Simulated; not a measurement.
# AlBH6N2: single points with varied inputs

How do the results and run time of AlBH6N2 respond when the settings are drawn wide?

Program: an electronic-structure code, Gaussian basis. Level of theory: the settings change from run to run. These are calculated values, not measurements.

### 1 The molecule

The geometry comes from an earlier relaxation with PBE0-D4 in a triple-zeta def2 set; it is a stationary point, not always the lowest conformer.

10 atoms, charge 0, spin multiplicity 1.

Atoms are counted from 1 here; the program's logs count them from 0.

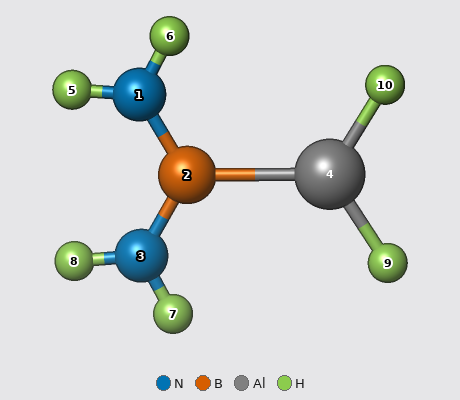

The geometry (nitrogen blue, boron orange, aluminium grey, hydrogen green); atoms are numbered from 1 in the order of the file.

### 2 wB97X/6-31++G**

Set apart from the defaults: charge +1, multiplicity 2, coordinates scaled by 0.96.

File in.yaml:

```yaml
crystal:
  periodic: [false, false, false]
  atoms:
    - {symbol: N, position_ang: [-1.463682, -0.334923, -0.067434]}
    - {symbol: B, position_ang: [-0.109249, -0.244027, -0.046506]}
    - {symbol: N, position_ang: [0.655885, -1.345199, -0.258944]}
    - {symbol: Al, position_ang: [0.785613, 1.570459, 0.308658]}
    - {symbol: H, position_ang: [-1.951901, -1.155108, -0.228052]}
    - {symbol: H, position_ang: [-2.037419, 0.424366, 0.078622]}
    - {symbol: H, position_ang: [1.618293, -1.318395, -0.251132]}
    - {symbol: H, position_ang: [0.301516, -2.229134, -0.431972]}
    - {symbol: H, position_ang: [2.312520, 1.734305, 0.348931]}
    - {symbol: H, position_ang: [-0.031799, 2.848502, 0.550519]}
basis:
  gaussian: {orbitals: "6-31++G**"}
total_charge: 1
magnetization: {spin_polarized: true, initial_magnetization: 1}
hamiltonian: {xc: {name: wB97X}}
output: {forces: true}
```

The run is started by

```console
dft run in.yaml --threads 2 --pin off --events-out ev --progress --plain --max-ram 4352MiB
```

The program printed (excerpt; [...] marks lines left out):

```text
Functional definition: wB97X
  name "wB97X"
  cite "Chai & Head-Gordon, J. Chem. Phys. 128, 084106 (2008) doi:10.1063/1.2834918"
  cite "Becke, J. Chem. Phys. 107, 8554 (1997) doi:10.1063/1.475007"
[...]
  # The coefficients of nought are those of the uniform gas.
[...]
      + exact_x_lr(omega)
[...]
      + integral(e_c_pw_opposite_spin*poly(b97_u_opposite, 1, cos1, cos2, cos3, cos4))
1032 factors; integrals over basis functions are off by at most 1.5e-3 eV
299 factors; integrals over basis functions are off by at most 2.2e-5 eV
[...]
mean field -10341.76875459 eV, -380.0529918284 hartree, gradient 1.5e-5 eV, S^2 0.756457; 2 other end points of the search recorded, 0 dependent functions left out
[...]
reference -10341.76868691 eV, -380.0529893413 hartree; 19, 18 occupied and 97, 98 virtual orbitals, 1032 factors
Total energy: -10341.76868691 eV, -380.0529893413 hartree
Atom 0 at    -1.463682    -0.334923    -0.067434 Å, force     0.806539     2.005407     0.392560 eV/Å
Atom 1 at    -0.109249    -0.244027    -0.046506 Å, force    -1.746324    -3.539249    -0.692774 eV/Å
Atom 2 at     0.655885    -1.345199    -0.258944 Å, force     1.104608     1.863278     0.364870 eV/Å
Atom 3 at     0.785613     1.570459     0.308658 Å, force     1.385460     2.810500     0.550035 eV/Å
Atom 4 at    -1.951901    -1.155108    -0.228052 Å, force    -0.997062    -2.122452    -0.411906 eV/Å
Atom 5 at    -2.037419     0.424366     0.078622 Å, force    -1.843187     1.899498     0.362334 eV/Å
Atom 6 at     1.618293    -1.318395    -0.251132 Å, force     2.659986    -0.247402    -0.038927 eV/Å
Atom 7 at     0.301516    -2.229134    -0.431972 Å, force    -1.080858    -2.081026    -0.411065 eV/Å
Atom 8 at     2.312520     1.734305     0.348931 Å, force     0.718767    -0.704549    -0.131944 eV/Å
Atom 9 at    -0.031799     2.848502     0.550519 Å, force    -1.007928     0.115994     0.016816 eV/Å
Dipole moment:    -0.003104    -0.006811    -0.001327 e Å
```

Wall time 17 s (2 threads of Arm Neoverse V2, shared host); peak memory 0.43 GiB.

Largest force 4.007 eV/Å, ⟨S²⟩ 0.756.

### 3 MP2/aug-cc-pVTZ

Options: atoms shaken by 0.03 Å.

File in.yaml:

```yaml
crystal:
  periodic: [false, false, false]
  atoms:
    - {symbol: N, position_ang: [-1.516728, -0.327352, -0.071840]}
    - {symbol: B, position_ang: [-0.049262, -0.280785, -0.049001]}
    - {symbol: N, position_ang: [0.723453, -1.390921, -0.284316]}
    - {symbol: Al, position_ang: [0.773261, 1.590242, 0.285344]}
    - {symbol: H, position_ang: [-2.064468, -1.249484, -0.281238]}
    - {symbol: H, position_ang: [-2.174937, 0.408063, 0.066346]}
    - {symbol: H, position_ang: [1.618289, -1.352823, -0.285307]}
    - {symbol: H, position_ang: [0.302758, -2.311122, -0.400346]}
    - {symbol: H, position_ang: [2.430672, 1.777727, 0.349352]}
    - {symbol: H, position_ang: [0.011223, 2.908625, 0.558367]}
basis:
  gaussian: {orbitals: aug-cc-pVTZ}
hamiltonian: {xc: {name: HF}}
correlation: {method: mp2}
```

Same command.

The program printed:

```text
Functional definition: HF
  name "HF"
  cite "Fock, Z. Phys. 61, 126 (1930) doi:10.1007/BF01340294"
  parent pbe
  exchange = exact_x
  correlation = 0
1841 factors; integrals over basis functions are off by at most 1.4e-3 eV
mean field evaluation 1: about -10310.1180 eV, gradient 4.9e1 eV
mean field evaluation 2: about -10310.2065 eV, gradient 4.9e1 eV
mean field evaluation 4: about -10315.5101 eV, gradient 3.6e0 eV
mean field evaluation 8: about -10315.5707 eV, gradient 2.6e-1 eV
mean field -10315.57092664 eV, -379.0902394090 hartree, gradient 1.4e-6 eV, S^2 0.000000; 0 other end points of the search recorded, 0 dependent functions left out
8 core orbitals not correlated: weight in the atoms' cores, before any rotation towards them, 1.000 or more for the frozen orbitals, at most 0.000 for the correlated occupied ones
reference -10315.57092664 eV, -379.0902394090 hartree; 11, 11 occupied and 307, 307 virtual orbitals, 1841 factors
second order -16.95584734 eV of doubles, -0.00000000 eV of singles
Total energy: -10332.52677398 eV, -379.7133553055 hartree
```

Wall time 9 s (2 threads of Arm Neoverse V2, shared host); peak memory 1.2 GiB.

### 4 B2PLYP/aug-pcseg-2

Options: density fitting with def2-universal-jkfit, high accuracy, the search for lower states set to full.

File in.yaml:

```yaml
crystal:
  periodic: [false, false, false]
  atoms:
    - {symbol: N, position_ang: [-1.524669, -0.348879, -0.070244]}
    - {symbol: B, position_ang: [-0.113801, -0.254195, -0.048444]}
    - {symbol: N, position_ang: [0.683213, -1.401248, -0.269734]}
    - {symbol: Al, position_ang: [0.818347, 1.635894, 0.321518]}
    - {symbol: H, position_ang: [-2.033231, -1.203237, -0.237554]}
    - {symbol: H, position_ang: [-2.122311, 0.442048, 0.081898]}
    - {symbol: H, position_ang: [1.685722, -1.373328, -0.261596]}
    - {symbol: H, position_ang: [0.314079, -2.322015, -0.449971]}
    - {symbol: H, position_ang: [2.408875, 1.806568, 0.363470]}
    - {symbol: H, position_ang: [-0.033124, 2.967190, 0.573458]}
basis:
  gaussian: {orbitals: aug-pcseg-2, fitting: {mean_field: def2-universal-jkfit}}
hamiltonian: {xc: {name: B2PLYP}}
accuracy: high
scf: {lower_state_search: full}
output: {forces: true}
```

The command is unchanged.

The program printed (excerpt; [...] marks lines left out):

```text
Functional definition: B2PLYP
  name "B2PLYP"
  cite "Grimme, J. Chem. Phys. 124, 034108 (2006) doi:10.1063/1.2148954"
  cite "Becke, Phys. Rev. A 38, 3098 (1988) doi:10.1103/PhysRevA.38.3098"
  cite "Lee, Yang & Parr, Phys. Rev. B 37, 785 (1988) doi:10.1103/PhysRevB.37.785"
[...]
465 factors; integrals over basis functions are off by at most 1.3e0 eV
[...]
mean field -10342.53020992 eV, -380.0809747959 hartree, gradient 9.1e-9 eV, S^2 0.000000; 0 other end points of the search recorded, 0 dependent functions left out
8 core orbitals not correlated: weight in the atoms' cores, before any rotation towards them, 1.000 or more for the frozen orbitals, at most 0.000 for the correlated occupied ones
reference -10342.53024297 eV, -380.0809760103 hartree; 11, 11 occupied and 307, 307 virtual orbitals, 465 factors
second order -20.06603276 eV of doubles, -0.00000000 eV of singles
[...]
Atom 0 at    -1.524669    -0.348879    -0.070244 Å, force    -0.190527    -0.032169    -0.006799 eV/Å
Atom 1 at    -0.113801    -0.254195    -0.048444 Å, force     0.088825     0.180212     0.035295 eV/Å
Atom 2 at     0.683213    -1.401248    -0.269734 Å, force     0.092122    -0.166737    -0.032175 eV/Å
Atom 3 at     0.818347     1.635894     0.321518 Å, force     0.072782     0.147748     0.028810 eV/Å
Atom 4 at    -2.033231    -1.203237    -0.237554 Å, force     0.012737     0.048752     0.009428 eV/Å
Atom 5 at    -2.122311     0.442048     0.081898 Å, force     0.013625    -0.055650    -0.010891 eV/Å
Atom 6 at     1.685722    -1.373328    -0.261596 Å, force    -0.052959    -0.023438    -0.004589 eV/Å
Atom 7 at     0.314079    -2.322015    -0.449971 Å, force     0.031343     0.040147     0.008008 eV/Å
Atom 8 at     2.408875     1.806568     0.363470 Å, force    -0.138575    -0.019851    -0.004897 eV/Å
Atom 9 at    -0.033124     2.967190     0.573458 Å, force     0.070626    -0.119014    -0.022191 eV/Å
Dipole moment:    -0.223025    -0.452582    -0.088582 e Å
```

Run time: 52 s. Hardware: 2 threads of Arm Neoverse V2, shared host; peak memory 0.81 GiB.

Largest force 0.204 eV/Å, dipole 2.46 D.

### 5 wB97X/def2-mTZVP

This run has atoms shaken by 0.03 Å.

File in.yaml:

```yaml
crystal:
  periodic: [false, false, false]
  atoms:
    - {symbol: N, position_ang: [-1.481669, -0.355685, -0.097290]}
    - {symbol: B, position_ang: [-0.108356, -0.236682, -0.056745]}
    - {symbol: N, position_ang: [0.662151, -1.422676, -0.246747]}
    - {symbol: Al, position_ang: [0.845634, 1.638468, 0.394092]}
    - {symbol: H, position_ang: [-2.020866, -1.217910, -0.234364]}
    - {symbol: H, position_ang: [-2.136855, 0.451453, 0.042972]}
    - {symbol: H, position_ang: [1.692651, -1.362537, -0.273162]}
    - {symbol: H, position_ang: [0.299570, -2.331838, -0.446535]}
    - {symbol: H, position_ang: [2.406723, 1.809292, 0.349484]}
    - {symbol: H, position_ang: [0.001115, 3.041141, 0.608665]}
basis:
  gaussian: {orbitals: def2-mTZVP}
hamiltonian: {xc: {name: wB97X}}
output: {forces: true}
```

Same command.

The program printed (excerpt; [...] marks lines left out):

```text
Functional definition: wB97X
  name "wB97X"
  cite "Chai & Head-Gordon, J. Chem. Phys. 128, 084106 (2008) doi:10.1063/1.2834918"
  cite "Becke, J. Chem. Phys. 107, 8554 (1997) doi:10.1063/1.475007"
[...]
  # The coefficients of nought are those of the uniform gas.
[...]
      + exact_x_lr(omega)
[...]
      + integral(e_c_pw_opposite_spin*poly(b97_u_opposite, 1, cos1, cos2, cos3, cos4))
897 factors; integrals over basis functions are off by at most 1.2e-3 eV
266 factors; integrals over basis functions are off by at most 8.6e-6 eV
[...]
mean field -10352.26278925 eV, -380.4386404894 hartree, gradient 5.4e-5 eV, S^2 0.000000; 0 other end points of the search recorded, 0 dependent functions left out
[...]
reference -10352.26275116 eV, -380.4386390893 hartree; 19, 19 occupied and 78, 78 virtual orbitals, 897 factors
Total energy: -10352.26275116 eV, -380.4386390893 hartree
Atom 0 at    -1.481669    -0.355685    -0.097290 Å, force    -3.454027     1.058802     0.164935 eV/Å
Atom 1 at    -0.108356    -0.236682    -0.056745 Å, force     1.308353    -0.438362     0.185551 eV/Å
Atom 2 at     0.662151    -1.422676    -0.246747 Å, force     1.715945     1.020901     0.114372 eV/Å
Atom 3 at     0.845634     1.638468     0.394092 Å, force    -0.636030     0.492918    -0.298997 eV/Å
Atom 4 at    -2.020866    -1.217910    -0.234364 Å, force     0.580099     0.467799     0.028159 eV/Å
Atom 5 at    -2.136855     0.451453     0.042972 Å, force     1.170537    -1.279373    -0.208970 eV/Å
Atom 6 at     1.692651    -1.362537    -0.273162 Å, force    -1.153787    -0.340161     0.010510 eV/Å
Atom 7 at     0.299570    -2.331838    -0.446535 Å, force    -0.154246    -0.391751    -0.115107 eV/Å
Atom 8 at     2.406723     1.809292     0.349484 Å, force     0.340684    -0.000645     0.102117 eV/Å
Atom 9 at     0.001115     3.041141     0.608665 Å, force     0.282473    -0.590129     0.017430 eV/Å
Dipole moment:    -0.249306    -0.458657    -0.044899 e Å
```

Wall time 4.1 s (2 threads of Arm Neoverse V2, shared host).

Largest force 3.616 eV/Å, dipole 2.52 D.

### 6 wPBEh/cc-pVDZ

Set apart from the defaults: charge +1, multiplicity 2, coordinates scaled by 0.96, density fitting with def2-universal-jkfit, a point charge of 2.00 e beside it, high accuracy.

File in.yaml:

```yaml
crystal:
  periodic: [false, false, false]
  atoms:
    - {symbol: N, position_ang: [-1.463682, -0.334923, -0.067434]}
    - {symbol: B, position_ang: [-0.109249, -0.244027, -0.046506]}
    - {symbol: N, position_ang: [0.655885, -1.345199, -0.258944]}
    - {symbol: Al, position_ang: [0.785613, 1.570459, 0.308658]}
    - {symbol: H, position_ang: [-1.951901, -1.155108, -0.228052]}
    - {symbol: H, position_ang: [-2.037419, 0.424366, 0.078622]}
    - {symbol: H, position_ang: [1.618293, -1.318395, -0.251132]}
    - {symbol: H, position_ang: [0.301516, -2.229134, -0.431972]}
    - {symbol: H, position_ang: [2.312520, 1.734305, 0.348931]}
    - {symbol: H, position_ang: [-0.031799, 2.848502, 0.550519]}
basis:
  gaussian: {orbitals: cc-pVDZ, fitting: {mean_field: def2-universal-jkfit}, point_charges: [{charge: 2.00, position_ang: [5.579, 0.133, -0.443]}]}
total_charge: 1
magnetization: {spin_polarized: true, initial_magnetization: 1}
hamiltonian: {xc: {name: wPBEh}}
accuracy: high
output: {forces: true}
```

The command is unchanged.

The program printed (excerpt; [...] marks lines left out):

```text
Functional definition: wPBEh
  name "wPBEh"
  cite "Heyd, Scuseria & Ernzerhof, J. Chem. Phys. 118, 8207 (2003) doi:10.1063/1.1564060"
  cite "Krukau, Vydrov, Izmaylov & Scuseria, J. Chem. Phys. 125, 224106 (2006) doi:10.1063/1.2404663"
  cite "Heyd & Scuseria, J. Chem. Phys. 120, 7274 (2004) doi:10.1063/1.1668634"
  cite "Ernzerhof & Perdew, J. Chem. Phys. 109, 3313 (1998) doi:10.1063/1.476928"
  cite "Perdew, Burke & Ernzerhof, Phys. Rev. Lett. 77, 3865 (1996) doi:10.1103/PhysRevLett.77.3865"
  parent pbe
[...]
465 factors; integrals over basis functions are off by at most 3.8e-1 eV
465 factors; integrals over basis functions are off by at most 2.4e-10 eV
[...]
mean field -10331.65497151 eV, -379.6813171559 hartree, gradient 2.8e-8 eV, S^2 0.766427; 4 other end points of the search recorded, 0 dependent functions left out
[...]
Atom 0 at    -1.463682    -0.334923    -0.067434 Å, force     0.260023    -0.090794    -0.052481 eV/Å
Atom 1 at    -0.109249    -0.244027    -0.046506 Å, force     1.002010     0.892492     0.228672 eV/Å
Atom 2 at     0.655885    -1.345199    -0.258944 Å, force    -0.329560     0.424424    -0.039615 eV/Å
Atom 3 at     0.785613     1.570459     0.308658 Å, force    -0.099444     1.286895     0.385067 eV/Å
Atom 4 at    -1.951901    -1.155108    -0.228052 Å, force    -1.609589    -2.653555     0.180388 eV/Å
Atom 5 at    -2.037419     0.424366     0.078622 Å, force    -2.041430     2.486969     0.064159 eV/Å
Atom 6 at     1.618293    -1.318395    -0.251132 Å, force     2.533315    -0.178678     0.425774 eV/Å
Atom 7 at     0.301516    -2.229134    -0.431972 Å, force    -1.063167    -2.582278    -1.116837 eV/Å
Atom 8 at     2.312520     1.734305     0.348931 Å, force     1.431480    -0.437178    -0.162268 eV/Å
Atom 9 at    -0.031799     2.848502     0.550519 Å, force    -0.610504     0.591354     0.063913 eV/Å
Dipole moment:    -1.023877    -0.690946    -0.110843 e Å
```

Wall time 13 s (2 threads of Arm Neoverse V2, shared host); peak memory 0.3 GiB.

Largest force 3.218 eV/Å, ⟨S²⟩ 0.766.

[end of part 1 of 2]
